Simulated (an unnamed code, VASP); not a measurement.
# GaN: VASP beside the unnamed code

Wanted: the spread between two codes on one cell, functional and k mesh. Valence electrons are named where the data sets of a main pair hold unlike numbers.

Program: the unnamed code. Level of theory: plane waves, with VASP 6.6.1 beside it; band structure at HSE06 and band structure at PBE-EpsX with an exact-exchange share of 0.172. Results are calculated unless marked as measured.

The database entry behind the starting cell differs from later determinations by our own check (about 0.3 % short, ideal inner coordinate), so it need not match the best structure at ambient conditions.

### 1. The starting structure

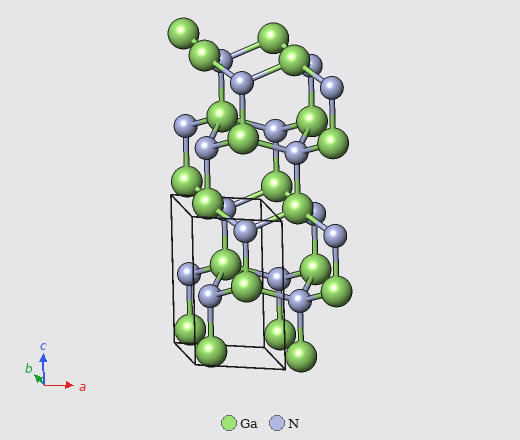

The starting structure, seen slightly off an axis (gallium green, nitrogen light blue). 2×2×2 cells are drawn. Some periodic images of atoms are drawn too.

### 2. VASP: band structure, HSE06

Levels along a path test the potential and the projectors away from the mesh points.

Lines of VASP's logs that name or quote its potential files are left out.

The run reads the wave functions of an earlier VASP run, which isn't shown here.

The input, INCAR:

```
SYSTEM = GaN
PREC = Accurate
ENCUT = 520
EDIFF = 1E-06
NELM = 100
ISMEAR = 0
SIGMA = 0.02
LREAL = .FALSE.
ALGO = Normal
LHFCALC = .TRUE.
AEXX = 0.25
GGA = PE
HFSCREEN = 0.2
LASPH = .TRUE.
NBANDS = 24
PRECFOCK = Fast
LORBIT = 11
LWAVE = .FALSE.
LCHARG = .FALSE.
KPAR = 8
```

The input, POSCAR:

```
GaN
1.0
    3.1800000000      0.0000000000      0.0000000000
   -1.5900000000      2.7539607840      0.0000000000
    0.0000000000      0.0000000000      5.1660000000
Ga N
2 2
Direct
    0.3333333333      0.6666666667      0.0000000000
    0.6666666667      0.3333333333      0.5000000000
    0.3333333333      0.6666666667      0.3750000000
    0.6666666667      0.3333333333      0.8750000000
```

The input, KPOINTS:

```
Automatic mesh
0
Gamma
5 5 3
0 0 0
```

The input, KPOINTS_OPT:

```
Line mode
6
Line-mode
Reciprocal
  0.00000000   0.00000000   0.00000000 GAMMA
  0.50000000   0.00000000   0.00000000 M

  0.50000000   0.00000000   0.00000000 M
  0.33333333   0.33333333   0.00000000 K

  0.33333333   0.33333333   0.00000000 K
  0.00000000   0.00000000   0.00000000 GAMMA

  0.00000000   0.00000000   0.00000000 GAMMA
  0.00000000   0.00000000   0.50000000 A

  0.00000000   0.00000000   0.50000000 A
  0.50000000   0.00000000   0.50000000 L

  0.50000000   0.00000000   0.50000000 L
  0.33333333   0.33333333   0.50000000 H

  0.33333333   0.33333333   0.50000000 H
  0.00000000   0.00000000   0.50000000 A

  0.50000000   0.00000000   0.50000000 L
  0.50000000   0.00000000   0.00000000 M

  0.33333333   0.33333333   0.00000000 K
  0.33333333   0.33333333   0.50000000 H
```

PAW data sets: Ga_d and N (PBE family, release 64).

Launch:

```
mpirun -np 8 vasp_std
```

Numbers of over 12 decimals in the logs are rounded to 6 here.

Log:

```text
[banner, memory and clock lines left out]
running    8 mpi-ranks, on    1 nodes
 distrk:  each k-point on    1 cores,    8 groups
 distr:  one band on    1 cores,    1 groups

 POSCAR found type information on POSCAR GaN
 POSCAR found :  2 types and       4 ions
|                                                                             |
|           W    W    AA    RRRRR   N    N  II  N    N   GGGG   !!!           |
|           W    W   A  A   R    R  NN   N  II  NN   N  G    G  !!!           |
|           W    W  A    A  R    R  N N  N  II  N N  N  G       !!!           |
|           W WW W  AAAAAA  RRRRR   N  N N  II  N  N N  G  GGG   !            |
|           WW  WW  A    A  R   R   N   NN  II  N   NN  G    G                |
|           W    W  A    A  R    R  N    N  II  N    N   GGGG   !!!           |
|                                                                             |
|     For optimal performance we recommend to set                             |
|       NCORE = 2 up to number-of-cores-per-socket                            |
|     NCORE specifies how many cores store one orbital (NPAR=cpu/NCORE).      |
|     This setting can greatly improve the performance of VASP for DFT.       |
|     The default, NCORE=1 might be grossly inefficient on modern             |
|     multi-core architectures or massively parallel machines. Do your        |
|     Unfortunately you need to use the default for GW and RPA                |
|     calculations (for HF NCORE is supported but not extensively tested      |
|     yet).                                                                   |
|                                                                             |

 LDA part: xc-table for (Slater+PW92), standard interpolation
 found WAVECAR, reading the header
 POSCAR, INCAR and KPOINTS ok, starting setup
 FFT: planning ... GRIDC
 FFT: planning ... GRID_SOFT
 FFT: planning ... GRID
 reading WAVECAR
 the WAVECAR file was read successfully
 initial charge from wavefunction
 entering main loop
       N       E                     dE             d eps       ncg     rms          rms(c)
DAV:   1    -0.295756976557E+02   -0.29576E+02   -0.12127E+00   704   0.306E+01    0.790E-01
DAV:   2    -0.295734814283E+02    0.22162E-02   -0.13844E-01   760   0.721E+00    0.590E-01
DAV:   3    -0.295699913535E+02    0.34901E-02   -0.16457E-02   736   0.255E+00    0.351E-01
DAV:   4    -0.295696490175E+02    0.34234E-03   -0.43062E-03   712   0.671E-01    0.161E-01
DAV:   5    -0.295694715179E+02    0.17750E-03   -0.21873E-04   592   0.142E-01    0.908E-02
DAV:   6    -0.295694024827E+02    0.69035E-04   -0.29543E-05   640   0.516E-02    0.517E-02
DAV:   7    -0.295693774583E+02    0.25024E-04   -0.83974E-06   560   0.264E-02    0.297E-02
DAV:   8    -0.295693685125E+02    0.89458E-05   -0.28438E-06   488   0.165E-02    0.174E-02
DAV:   9    -0.295693653111E+02    0.32014E-05   -0.14117E-06   336   0.109E-02    0.106E-02
DAV:  10    -0.295693640841E+02    0.12270E-05   -0.56991E-07   264   0.735E-03    0.640E-03
DAV:  11    -0.295693635989E+02    0.48522E-06   -0.25558E-07   264   0.499E-03
   1 F= -.29569364E+02 E0= -.29569364E+02  d E =-.126638E-24
 Start KPOINTS_OPT (optional k-point list driver)
k-point batch [1-10\54]
       N       E                     dE             ncg
DAV:   1     0.902337231127E+03   -0.86062E+04      528
DAV:   2    -0.204011789724E+04   -0.29425E+04      488
DAV:   3    -0.241615561851E+04   -0.37604E+03      584
DAV:   4    -0.243417724790E+04   -0.18022E+02      664
DAV:   5    -0.243447994520E+04   -0.30270E+00      608
DAV:   6    -0.243448704528E+04   -0.71001E-02      736
DAV:   7    -0.243448717479E+04   -0.12951E-03      600
DAV:   8    -0.243448717781E+04   -0.30112E-05      520
DAV:   9    -0.243448717795E+04   -0.14502E-06      400
[...]
k-point batch [51-54\54]
       N       E                     dE             ncg
DAV:   1     0.895503327540E+04   -0.59483E+04      200
DAV:   2     0.778062366951E+04   -0.11744E+04      200
DAV:   3     0.763352488931E+04   -0.14710E+03      248
DAV:   4     0.762747132134E+04   -0.60536E+01      232
DAV:   5     0.762736328114E+04   -0.10804E+00      256
DAV:   6     0.762735960698E+04   -0.36742E-02      272
DAV:   7     0.762735956324E+04   -0.43736E-04      208
DAV:   8     0.762735956282E+04   -0.41968E-06      168
```

OUTCAR, selected parts (step 2):

```text
ion  position               nearest neighbor table
   1  0.333  0.667  0.000-   3 1.94   4 1.95   4 1.95   4 1.95
   2  0.667  0.333  0.500-   4 1.94   3 1.95   3 1.95   3 1.95
   3  0.333  0.667  0.375-   1 1.94   2 1.95   2 1.95   2 1.95
   4  0.667  0.333  0.875-   2 1.94   1 1.95   1 1.95   1 1.95

  LATTYP: Found a hexagonal cell.
 ALAT       =     3.1800000000
 C/A-ratio  =     1.6245283019

 Subroutine GETGRP returns: Found 12 space group operations
 (whereof  6 operations were pure point group operations)

The static configuration has the point symmetry C_3v.
 The point group associated with its full space group is C_6v.

 Found     10 irreducible k-points:

   k-points           NKPTS =     10   k-points in BZ     NKDIM =     75   number of bands    NBANDS=     24

   dimension x,y,z NGX =    24 NGY =   24 NGZ =   40
   dimension x,y,z NGXF=    48 NGYF=   48 NGZF=   80

   ENCUT  =  520.0 eV  38.22 Ry    6.18 a.u.   5.91  5.91  9.61*2*pi/ulx,y,z

   NELECT =      36.0000    total number of electrons

 k-points in reciprocal lattice and weights: Automatic mesh
   0.00000000  0.00000000  0.00000000       0.013
   0.20000000  0.00000000  0.00000000       0.080
   0.40000000  0.00000000  0.00000000       0.080
   0.20000000  0.20000000  0.00000000       0.080
   0.40000000  0.20000000  0.00000000       0.080
   0.00000000  0.00000000  0.33333333       0.027
   0.20000000  0.00000000  0.33333333       0.160
   0.40000000  0.00000000  0.33333333       0.160
   0.20000000  0.20000000  0.33333333       0.160
   0.40000000  0.20000000  0.33333333       0.160

  exchange ACFDT corr.  =         0.00000000  see jH, gK, PRB 81, 115126

 average (electrostatic) potential at core
       1 -56.3463       2 -56.3463       3 -56.8507       4 -56.8507

 E-fermi :   4.7367

 k-point     1 :       0.0000    0.0000    0.0000
  band No.  band energies     occupation
    ...
     14       3.4451      2.00000
     15       3.4452      2.00000
     16       4.5394      2.00000
     17       4.5964      2.00000
     18       4.5964      2.00000
     19       7.8736      0.00000
     20      10.3621      0.00000
     21      15.6519      0.00000
     22      16.1189      0.00000
     23      16.1189      0.00000
    ...

 k-point     2 :       0.2000    0.0000    0.0000
  band No.  band energies     occupation
    ...
     14       1.1004      2.00000
     15       2.3123      2.00000
     16       2.7060      2.00000
     17       4.0795      2.00000
     18       4.2356      2.00000
     19       9.8152      0.00000
     20      11.9766      0.00000
     21      14.0055      0.00000
     22      14.9440      0.00000
     23      16.6584      0.00000
    ...

 k-point     3 :       0.4000    0.0000    0.0000
  band No.  band energies     occupation
    ...
     14      -0.8022      2.00000
     15      -0.1528      2.00000
     16       1.7455      2.00000
     17       2.6689      2.00000
     18       3.6300      2.00000
     19      11.0125      0.00000
     20      11.7506      0.00000
     21      12.2857      0.00000
     22      15.0007      0.00000
     23      16.6720      0.00000
    ...

  energy-cutoff  :      520.00
  volume of cell :       45.24
      direct lattice vectors                 reciprocal lattice vectors
     3.180000000  0.000000000  0.000000000     0.314465409  0.181556688  0.000000000
    -1.590000000  2.753960784  0.000000000     0.000000000  0.363113377  0.000000000
     0.000000000  0.000000000  5.166000000     0.000000000  0.000000000  0.193573364

 POSITION                                       TOTAL-FORCE (eV/Angst)
 -----------------------------------------------------------------------------------
     -0.00000      1.83597      0.00000        -0.000000     -0.000000     -0.153021
      1.59000      0.91799      2.58300         0.000000      0.000000     -0.153021
     -0.00000      1.83597      1.93725         0.000000     -0.000000      0.153021
      1.59000      0.91799      4.52025         0.000000     -0.000000      0.153021
 -----------------------------------------------------------------------------------
    total drift:                               -0.000000     -0.000003     -0.000090

  FREE ENERGIE OF THE ION-ELECTRON SYSTEM (eV)
  ---------------------------------------------------
  free  energy   TOTEN  =       -29.5693635989 eV

  energy  without entropy=      -29.5693635989  energy(sigma->0) =      -29.56936360

 total charge
# of ion       s       p       d       tot
------------------------------------------
    1        0.753   0.904  10.208  11.864
    2        0.753   0.904  10.208  11.864
    3        1.220   2.552   0.000   3.771
    4        1.220   2.552   0.000   3.771
--------------------------------------------------
tot          3.946   6.910  20.415  31.271

[... 3 further parts left out ...]
```

Spin-orbit coupling is off here; it would split degenerate levels.

[end of part 1 of 3]

[Lines on the potential files, build, host, timing and source positions are cut from VASP's logs without a mark.]

[Logs are printed without paths, hosts, clocks, repeated set-up lines and the standing remarks that a program may print on its own settings, such as how far it seeks lower states.]

[Hosts, paths, dates, database ids (printed as entryN), source tags and the programs' standing remarks are cut or masked in the printed files.]
